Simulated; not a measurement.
## Single-point calculation of LuNiC2

The run: single-point calculation of LuNiC2 (4 atoms in the cell). Method and program: DFT LDA, scalar-relativistic, plane waves, PAW, no spin polarisation.

The structure derives from a Materials Project entry. Figures and captions count atoms from 1; the log counts them from 0 in places.

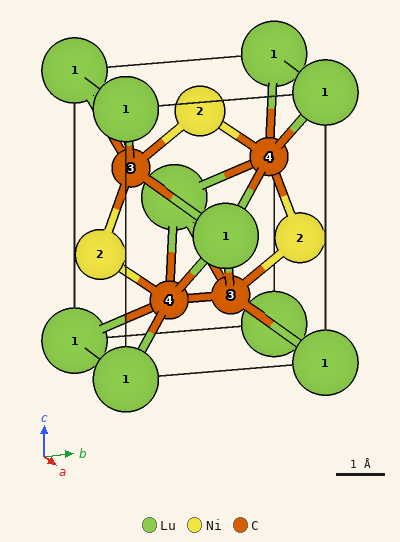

**Figure 1.** The structure (ball-and-stick view of the cell 2 times as large as that of the calculation, set on its symmetry axes, seen slightly off an axis; atoms are numbered from 1 in the order of the input). Near neighbours in the crystal (not all of them lie inside the picture): Lu has 8 C at 2.56 to 2.60 Å; Ni has 4 C at 1.91 to 1.96 Å; C has 1 C at 1.37 Å, 4 Lu at 2.56 to 2.60 Å and 2 Ni at 1.91 to 1.96 Å.

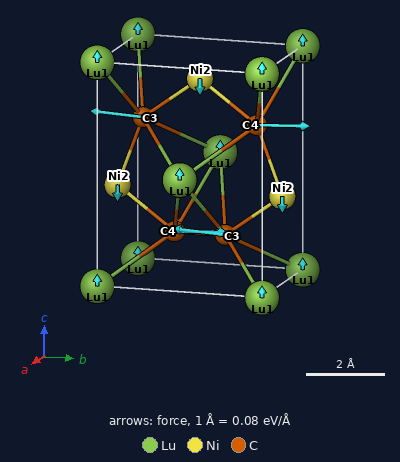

**Figure 2.** Forces on the atoms as teal arrows (ball-and-stick view of the cell 2 times as large as that of the calculation, set on its symmetry axes, seen slightly off an axis; atoms are numbered from 1 in the order of the input). The largest act on C3, C4 (0.12 eV/Å); Ni2 (0.04 eV/Å). The geometry is not a stationary point of this energy.

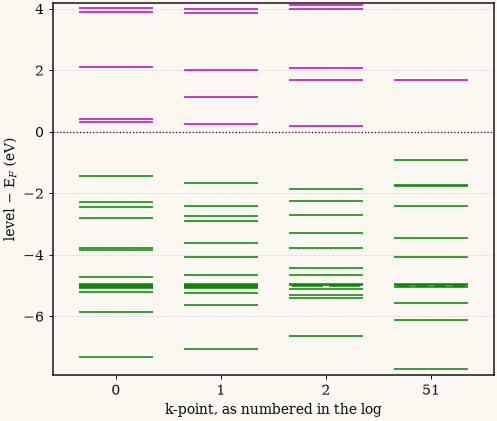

**Figure 3.** Kohn–Sham levels near the Fermi level (dotted) at the few k-points that the log prints; levels within 0.02 eV of each other stand side by side. The system is metallic on the full mesh.

The input and output of the run follow.

### Input
```yaml
crystal:
  lattice:
    - [3.44770319, 0.0, 0.0]
    - [0.0, 2.22836484, 2.95699915]
    - [0.0, -2.22836484, 2.95699915]
  atoms:
    - { symbol: Lu, position: [0.0, 0.99823287, 0.99823287] }
    - { symbol: Ni, position: [0.5, 0.38890523, 0.38890523] }
    - { symbol: C, position: [0.5, 0.85307206, 0.54479085] }
    - { symbol: C, position: [0.5, 0.54479085, 0.85307206] }
basis:
  ecutwfc: 420
kpoints:
  mp_grid: { grid: [6, 6, 6] }
hamiltonian:
  xc: lda
scf:
  occupations: { method: gaussian, width: 0.1 }
output:
  forces: true
  stress: true
  eigenvalues: true
```

Launched with:
```bash
dft run input.yaml --threads 2 --pin off --max-ram 5120MiB --backend cpu --events-out ev --progress --plain --runs-dir out
```

### Output
```
Engine: dft, x86_64-unknown-linux-gnu
Pseudopotentials: kind: paw
Pseudopotential: Lu, paw, valence charge 25, recommended cutoff 420 eV (normal), Lu.paw
Pseudopotential: Ni, paw, valence charge 18, recommended cutoff 420 eV (normal), Ni.paw
Pseudopotential: C, paw, valence charge 4, recommended cutoff 420 eV (normal), C.paw
Functional definition: SPW92
  exchange = slater_x
  correlation = pw_c
Crystal: 4 atoms, lattice volume = 45.436 Å³
Basis set: ecut = 420 eV, 893 PW (Γ)
Bands: 31, of which v1, the nominal top of the filled ones, is band 26 counted from 1 (25 counted from 0)
Symmetry: 4 space group operations
Space group: Amm2 (ITA 38), of the structure as read, at distance tolerance 3.6e-5 Å
k-points: 52 of 216 (time reversal used)
Non-local potential: Lu, projectors of the file, l = 0: 3, l = 1: 2, l = 2: 2, l = 3: 3
Non-local potential: Ni, projectors of the file, l = 0: 3, l = 1: 2, l = 2: 3, l = 3: 1
Non-local potential: C, projectors of the file, l = 0: 2, l = 1: 2, l = 2: 1
PAW form: soft (Blöchl's): semilocal exchange-correlation on the pseudo side does not see the compensation charge
PAW frozen core: Lu, regenerated for the run's functional, and the local potential with it (the file was generated under x = pbe(κ = 0.804, μ = 0.2195149727645171), c = pbe(β = 0.06672455060314922))
PAW frozen core: Ni, regenerated for the run's functional, and the local potential with it (the file was generated under x = pbe(κ = 0.804, μ = 0.2195149727645171), c = pbe(β = 0.06672455060314922))
PAW frozen core: C, regenerated for the run's functional, and the local potential with it (the file was generated under x = pbe(κ = 0.804, μ = 0.2195149727645171), c = pbe(β = 0.06672455060314922))
PAW one-centre angular grid: Lu, 590 points (default); XC on 64 Gauss nodes
PAW one-centre angular grid: Ni, 590 points (default); XC on 64 Gauss nodes
PAW one-centre angular grid: C, 110 points (default); XC on 64 Gauss nodes
Initial density: superposition of atomic densities (neutral atoms: chi_scale 0, normalization atom), corrected by the library's trained network
Initial wavefunctions: pseudopotential atomic-orbital guess
Functional: x = slater, c = lda
SCF iter   1: F=—  HF=-20753.948553 eV  |F-HF|=—  |Δ(HF+E_count)|=         —  Δρ=1.01e-2  dr2=4.23e-2  ethr=1.77e-3  ⟨swp⟩=5.2  Hψ=7750  notcnv=0
preconditioner: auto → Kerker (q_TF=auto, 2.781 Å⁻¹)  [metal: Δε(μ)=0.046 eV  Ē_g=11.952 eV  σ=0.100 eV  W_gap=0.25  n_scr=16 (ndim 8)  ℏωp=35.3 eV  f_vac=0.000  D(μ)=1.23/eV (n_scr^D=8)]
SCF iter   2: F=—  HF=-20753.937994 eV  |F-HF|=—  |Δ(HF+E_count)|=   1.06e-2  Δρ=5.42e-3  dr2=1.55e-2  ethr=8.29e-5  ⟨swp⟩=2.0  Hψ=3433  notcnv=0  defer=2
SCF iter   3: F=—  HF=-20753.935999 eV  |F-HF|=—  |Δ(HF+E_count)|=   2.00e-3  Δρ=2.40e-3  dr2=2.91e-3  ethr=3.03e-5  ⟨swp⟩=2.7  Hψ=3062  notcnv=0  defer=5
SCF iter   4: F=—  HF=-20753.933811 eV  |F-HF|=—  |Δ(HF+E_count)|=   2.19e-3  Δρ=1.05e-3  dr2=3.93e-4  ethr=5.71e-6  ⟨swp⟩=3.0  Hψ=3053  notcnv=0  defer=3
SCF iter   5: F=—  HF=-20753.933640 eV  |F-HF|=—  |Δ(HF+E_count)|=   1.72e-4  Δρ=5.03e-4  dr2=1.17e-4  ethr=7.70e-7  ⟨swp⟩=2.4  Hψ=3515  notcnv=0  defer=36
SCF iter   6: F=—  HF=-20753.933613 eV  |F-HF|=—  |Δ(HF+E_count)|=   2.64e-5  Δρ=1.19e-4  dr2=6.56e-6  ethr=2.29e-7  ⟨swp⟩=2.2  Hψ=2484  notcnv=0  defer=36
SCF iter   7: F=—  HF=-20753.933612 eV  |F-HF|=—  |Δ(HF+E_count)|=   1.33e-6  Δρ=2.47e-5  dr2=3.73e-7  ethr=1.29e-8  ⟨swp⟩=2.0  Hψ=2714  notcnv=0  defer=36
SCF iter   8: F=-20753.933612 eV  HF=-20753.933612 eV  |F-HF|=2.15e-8  |Δ(HF+E_count)|=   1.20e-7  Δρ=7.79e-6  dr2=2.97e-8  ethr=1.96e-10  ⟨swp⟩=12.2  Hψ=10665  notcnv=0
SCF 1 converged in 8 iterations: F = -20753.933612 eV  dr2 = 2.97e-8
  greatest PAW one-centre occupation: 1.002 electrons in one spin orbital (limit 2), on the Ni atom at site 1 (counted from 0), in its partial waves of l = 1
SCF converged after 8 iterations
Free energy (F): -20753.933612 eV
Harris-Foulkes:  -20753.933612 eV  (|F-HF|=2.15e-8)
Internal energy: -20753.926734 eV  (E = F + TS)
E sigma→0 (E₀):  -20753.930173 eV
Entropy (-TS):   -0.006878 eV (-1.719 meV/atom)
Fermi energy:    16.671834 eV
--- Per-component energies (eV) ---
  E_band       = -198.713284
  E_kinetic    = 884.798077
  E_local      = -10330.020363  (includes V_loc(G=0)·N_el)
  E_nonlocal   = 1277.692217
  E_hartree    = 4324.075998
  E_xc         = -399.344088
  E_vxc        = -489.919318  (∫ρ·V_xc dr)
  E_paw        = -8879.215596  (= ΣΔE_a)
  E_vpaw       = -189.414333  (= ΣTr[D̂ρ^β])
  E_aug_tail   = 0.000518  (compensation charges beyond the density's cutoff)
  E_ewald      = -7634.791918
  E_core_change = 2.878420  (= ΣΔE_core)
  E_smearing   = -0.006878  (= −TS)
  E_closure    = 0.000000  (closes the sum)
  Σ components = -20753.933612   (vs F -20753.933612, Δ=0.00e0)
--- Forces (eV/Å), atoms counted from 1 ---
  atom   1  Lu     0.00000000    -0.00000000     0.02656447
  atom   2  Ni     0.00000000     0.00000000    -0.03800210
  atom   3  C      0.00000000    -0.11695120     0.00570719
  atom   4  C      0.00000000     0.11695120     0.00570719
  max |Σ_I F_I| component: 2.32e-5 eV/Å
--- Stress (GPa, compression-positive) ---
       -7.116406       0.000000      -0.000000
        0.000000      -8.243591      -0.000000
       -0.000000      -0.000000      -8.833064
  P = ⅓ Tr σ = -8.0644 GPa (-80.644 kbar)
--- Band table (eV; the first three rows and the last of 52) ---
  k-point 0: bands = ["-86.6976", "-47.7401", "-47.6834", "-47.1697", "-39.4932", "-10.2242", "-10.1615", "-10.1365", "0.5091", "7.9968", "9.3610", "10.8170", "11.4760", "11.5907", "11.6134", "11.6708", "11.6977", "11.7307", "11.9607", "12.8335", "12.8946", "13.8697", "14.2357", "14.4037", "15.2500", "16.9744", "17.0969", "18.7673", "20.5780", "20.7104", "21.1513"]
  k-point 1: bands = ["-86.6976", "-47.7402", "-47.6835", "-47.1696", "-39.4921", "-10.2194", "-10.2001", "-10.1462", "0.6806", "7.5845", "9.6008", "11.0350", "11.4420", "11.5824", "11.6287", "11.6702", "11.6982", "11.7292", "12.0158", "12.6102", "13.0561", "13.7768", "13.9385", "14.2566", "15.0048", "16.9272", "17.8184", "18.6668", "20.5331", "20.6564", "21.3214"]
  k-point 2: bands = ["-86.6976", "-47.7404", "-47.6837", "-47.1696", "-39.4898", "-10.2948", "-10.2098", "-10.1461", "1.0526", "6.9211", "10.0493", "11.2689", "11.3605", "11.5755", "11.6603", "11.6701", "11.7065", "11.7284", "12.0077", "12.2420", "12.9041", "13.3910", "13.9732", "14.4072", "14.8249", "16.8582", "18.3578", "18.7495", "20.6573", "20.7827", "21.6201"]
  k-point 51: bands = ["-86.6975", "-47.7405", "-47.6840", "-47.1714", "-39.4735", "-10.5237", "-10.2783", "-10.2169", "1.5103", "8.2376", "8.9550", "10.5446", "11.1049", "11.6362", "11.6635", "11.6723", "11.6735", "11.6759", "11.7064", "11.7334", "12.6096", "13.2106", "14.2663", "14.8949", "14.9394", "15.7529", "18.3497", "20.9683", "22.0959", "22.2445", "22.7493"]
```

### Summary

```tsv
quantity	value
outcome	converged
space group (tolerance 0.01 Å)	Amm2 (38)
electrons treated	51
free energy	−20753.9336 eV
Fermi energy	16.672 eV
gap on the k-point mesh	none (metallic)
pressure	−8.06 GPa
largest force (length of the vector)	0.117 eV/Å
hardware	2 threads of Intel Xeon @ 2.50GHz (Skylake/Cascade Lake), 189 GiB of memory available, shared host
wall time	8.1 s (CPU time 14 s)
peak memory	0.42 GiB
```

### Notes

The run has no spin polarisation, so a magnetic state may lie lower. The cell is under a tension of 8.1 GPa at this level, so it is not at its equilibrium volume.
